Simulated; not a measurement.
# The complex V_Si-N_C in SiC (F-43m) at charge +1, part 2 of 2

How does the lattice of SiC (F-43m) respond to V_Si-N_C at charge +1, and which states lie at the filling edge? The model is a cell of 54 host atoms with 1 site emptied and N put on another atom's site.

Plane-wave PAW DFT, r2SCAN; relaxation and single points of a defect supercell at fixed charge in a uniform background.

So far: Set-up; Geometry, r2SCAN.

### 3. Single point

Level of this step: plane-wave PAW DFT, r2SCAN; single point of a charged defect supercell on the structure relaxed with r2SCAN; PAW set soft_1.

This run also reports how far each state near the gap is spread.

The input, qp1.point/input.yaml:

```yaml
crystal:
  checkpoint: "../qp1.relax.run"
  host: checkpoint
total_charge: 1
basis:
  ecutwfc: 500
  xc_grid: 2
hamiltonian:
  xc: r2scan
  pseudopotentials: { kind: paw, paw: { folder: soft_1 } }
kpoints:
  mp_grid: { grid: [2, 2, 2], shift: [0.5, 0.5, 0.5] }
scf:
  occupations: { method: fixed }
  max_iter: 60
output:
  forces: true
  eigenvalues: true
  charged_corrections:
    epsilon: 7.06
    static_epsilon: 10.43
    defect_position: [0.375, 0.541667, 0.708333]
  eigenstates: { localisation: true }
  populations: true
checkpoint:
  read: "../qp1.relax.run"
  write: "../qp1.point.run"
  compress: false
  write_wavefunctions: false
  write_every: 100000
```

Launch:

```bash
$ dft run input.yaml --threads 4 --pin off --max-ram 7536MiB --backend cpu --events-out ev --progress --plain --runs-dir out
```

Numbers of over 12 decimals in the logs are rounded to 6 here.

The program printed:

```text
[...]
crystal.checkpoint: the structure is that of <dir>, a `relax` run, at its step 5: its result, under r2scan at a charge of 1 e; 53 atoms read, 0 with a starting moment; crystal.structure_sha256 for this input is
[...]
Crystal: 53 atoms, lattice volume = 558.142 Å³
Basis set: ecut = 500 eV, 14163 PW (Γ), exchange–correlation on 144×144×144 points (8 copies of the dense FFT grid, shifted against one another)
Bands: 159, of which v1, the nominal top of the filled ones, is band 106 counted from 1 (105 counted from 0)
Symmetry: 1 space group operations
[...]
k-points: 4 of 8 (time reversal used)
[...]
Stability of the state it starts from, as read at its close in the unpolarized treatment: not read negative (Ritz values of 1 − χ₀K, real part plus size of imaginary part, from 1.0 to 1.4, by its mixing steps under no symmetry)
[...]
SCF iter   1: F=—  HF=-23564.507835 eV  |F-HF|=—  |Δ(HF+E_count)|=         —  Δρ=1.37e-6  dr2=1.98e-8  dr2_τ=2.83e-9  ethr=2.95e-11  ⟨swp⟩=3.0  Hψ=1489  notcnv=0
[...]
SCF iter   2: F=-23564.507835 eV  HF=-23564.507835 eV  |F-HF|=3.85e-9  |Δ(HF+E_count)|=  8.00e-11  Δρ=8.30e-7  dr2=6.86e-9  dr2_τ=9.10e-10  ethr=9.34e-12  ⟨swp⟩=3.5  Hψ=1463  notcnv=0
SCF 1 converged in 2 iterations: F = -23564.507835 eV  dr2 = 6.86e-9
[...]
SCF converged after 2 iterations
Free energy (F): -23564.507835 eV
[...]
Internal energy: -23564.507835 eV  (E = F + TS)
E sigma→0 (E₀):  -23564.507835 eV
Fermi energy:    9.078154 eV
[...]
--- Forces (eV/Å), atoms counted from 1 ---
  atom   1  Si     0.00008730    -0.00183487     0.00083505
  atom   2  C     -0.00120442     0.00109150     0.00056683
  [... 5 atoms left out ...]
  atom   8  C     -0.00043023     0.00017498    -0.00281362
  [... 3 atoms left out ...]
  atom  12  C      0.00090155     0.00069875    -0.00150556
  [... 5 atoms left out ...]
  atom  18  C     -0.00072089    -0.00538007    -0.00574498
  [... 6 atoms left out ...]
  atom  25  Si     0.00150697     0.00239462    -0.00078617
  atom  26  C     -0.00149687     0.00576009    -0.00220887
  [... 2 atoms left out ...]
  atom  29  Si    -0.00252060    -0.00239614    -0.00270600
  atom  30  N     -0.00060998    -0.00001375    -0.00039068
  [... 3 atoms left out ...]
  atom  34  C     -0.00293546    -0.00110924     0.00151881
  atom  35  C      0.00015629     0.00069895     0.00004983
  [... 10 atoms left out ...]
  atom  46  Si    -0.00097582     0.00087525     0.00311214
  [... 7 atoms left out ...]
  max |Σ_I F_I| component: 3.08e-3 eV/Å
--- Charged-cell corrections in eV (Makov–Payne, q = +1.000 e, ε = 7.060 of the electrons, 10.430 with the ions) ---
[...]
E_corr1          = +0.357746  (monopole, q²α_M/2εL)
  F Makov-Payne    = n/a  (the rows are of the electrons' constant alone; dft place-levels tells what screens the charge)
[...]
--- Band table (eV) ---
[...]
[... further k-points left out ...]
--- Löwdin populations: 53 sites ---
  site symbol       q [e]
     0     Si      2.9284
     1      C      4.9583
  [... 5 atoms left out ...]
     7      C      4.9604
  [... 3 atoms left out ...]
    11      C      4.9604
  [... 5 atoms left out ...]
    17      C      4.6896
  [... 6 atoms left out ...]
    24     Si      2.8445
    25      C      4.9613
  [... 2 atoms left out ...]
    28     Si      2.8419
    29      N      5.8632
  [... 3 atoms left out ...]
    33      C      4.6893
    34      C      4.6946
  [... 10 atoms left out ...]
    45     Si      2.8444
  [... 7 atoms left out ...]
  spilling = 0.010365 (of n_electrons = 212.000000)
```

Elapsed: 17 s, on 4 threads of Arm Neoverse V2, shared host; peak memory 2.3 GiB; 65 s of CPU time.

From eigenstates.tsv, first k-point; energies on the run's zero. The participation number counts the atoms that a state is spread over, of 53; bands count from 0.

```csv
spin,band,energy (eV),occupation,participation,largest share on,share
both,100,8.094,2.00,33.2,C10,0.05
both,101,8.214,2.00,34.3,C16,0.06
both,102,8.234,2.00,37.1,C12,0.05
both,103,8.612,2.00,32.3,C10,0.06
both,104,8.685,2.00,33.4,C37,0.05
both,105,9.078,2.00,12.6,N30,0.19
both,106,9.646,0.00,6.0,C35,0.36
both,107,9.955,0.00,5.2,C34,0.30
both,108,11.969,0.00,48.2,Si9,0.03
both,109,11.989,0.00,47.0,Si9,0.04
both,110,12.022,0.00,47.9,Si15,0.03
```

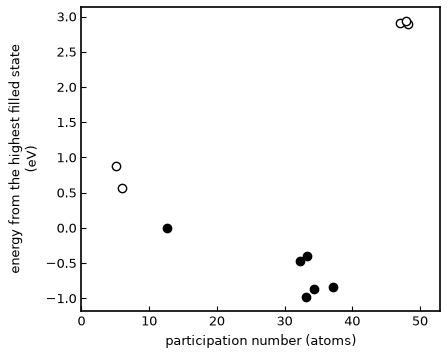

States next to the filling edge at the first k-point: energy against spread. Filled marks are occupied, open marks empty.

Under r2SCAN at the first k-point of a 2×2×2 shifted mesh, the highest filled state is spread over 13 of 53 atoms, and the lowest empty one, 0.57 eV above it, is spread over 6 of 53 atoms.

Löwdin populations of the atoms near the centre, and their excess over far atoms of the same element, which can also hold differences between inequivalent host sites (the log counts sites from 0):

```csv
atom,distance from the centre (Å),electrons,excess
N30,1.15,5.863,-
Si25,2.34,2.844,-0.088
Si46,2.34,2.844,-0.088
Si29,2.35,2.842,-0.090
C35,2.59,4.695,-0.251
C18,2.60,4.690,-0.256
C34,2.60,4.689,-0.256
C26,3.20,4.961,0.016
```

From the caveats of place-levels on the r2SCAN run of this state at a 2×2×2 shifted mesh, each cut to its opening words:

- charge +1: it parts from the run at its places by a charge that spreads by about 1.8 Å along one vector (1.3 Å or more is wide), by its potential at epsilon 7.06, taken [...]
- charge +1: its alignment with the host at atomic sites is doubtful: the mean over the far sites moves by -0.0932 eV from their farther parts to their nearer, more than [...]
- charge +1: the far atoms show a dipole or second moment of the defect's charge, for which the correction takes or leaves out 0.217 eV: further moments aren't read, and [...]

### 4. Results

| Quantity | Value |
| --- | --- |
| charge | +1 |
| total moment | none, the run has no spin polarisation |
| energy gained in the first finished relaxation of this state as set up | 2.83 eV, from the randomly displaced start |
| largest displacement from the ideal sites | 0.24 Å |
| atoms nearest to the centre | N 1.15, Si 2.34, Si 2.34, Si 2.35, C 2.59, C 2.60, C 2.60 Å |
| highest filled state at the first k-point | spread over 13 of 53 atoms |
| lowest empty state at the first k-point | 0.57 eV above it, spread over 6 of 53 atoms |

In words: At charge +1 the cell relaxes by 2.83 eV from its start (a figure that depends in part on that start) in its first finished relaxation; after the last one (r2SCAN) atoms stand up to 0.24 Å from the ideal sites; at the first k-point the highest filled state is spread over 13 of 53 atoms and the lowest empty one lies 0.57 eV above it. place-levels (r2SCAN) holds charge +1 at 0 μB (lowest) and 2 μB (0.14 eV over the lowest), and puts (+1/0) at -0.08 eV above the valence top, with a gap of 1.71 eV. The energy fell by 2.833 eV from the randomly displaced start; against the sites as typed, C34 ends farthest off, by 0.24 Å, once the mean shift is taken out. Against a neutral run at the same places, place-levels reads the difference in charge as wide (1.76 Å where it is widest against the cell, wide from 1.31 Å); the carrier so read can be that of either run. Keep in mind: r2SCAN makes the gap too small and tends to spread out bound carriers.

[Logs are printed without paths, hosts, clocks, repeated set-up lines and the standing remarks that a program may print on its own settings, such as how far it seeks lower states.]

[Hosts, paths, dates, database ids (printed as entryN), source tags and the programs' standing remarks are cut or masked in the printed files.]

[A defect's name tells the site on which it was built; relaxed atoms can leave that site.]

[For some hosts the program warned that the k-mesh of the response run may be too coarse for force constants and the static dielectric constant; such warnings are not shown here.]
